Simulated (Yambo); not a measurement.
# Excitons in the absorption of MoSe₂

MoSe₂ (space group P6₃/mmc, No. 194), a = 3.288 Å and c = 12.900 Å. Yambo solved the Bethe–Salpeter equation on PBE bands, whose empty ones were raised by 0.55 eV, with 4 filled and 6 empty bands. The dashed curve leaves the interaction of electron and hole out. All lines were widened by a Gaussian of 0.37 eV.

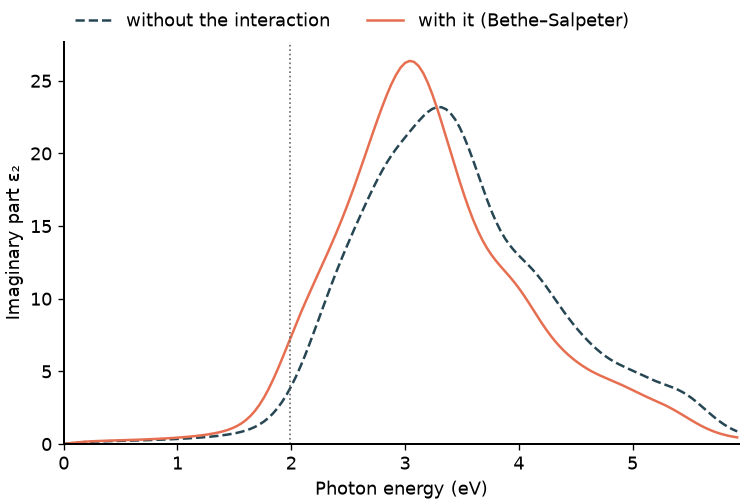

The dotted line marks the smallest vertical gap on the mesh, 1.99 eV. The tallest peak lies at 3.0 eV with the interaction and at 3.3 eV without.

On a mesh of 15 × 15 × 4 k-points a binding energy isn't settled, but the trend is clear. All energies rest on the gap that was put in, which can be off by over 1 eV. Only the bands nearest the gap take part, so both curves lack strength, most of all at high energy. Spin–orbit coupling isn't included.

Values given without a source come from calculations.

Measured cost: 10 min on 4 MPI ranks × 2 threads of Arm Neoverse V2, shared host (Yambo, BSE, from stored screening, PBE, MoSe2, 6 atoms, k-mesh 15×15×4, cutoff 104 Ry, 6 empty bands). The earlier runs whose files it reads are not counted.
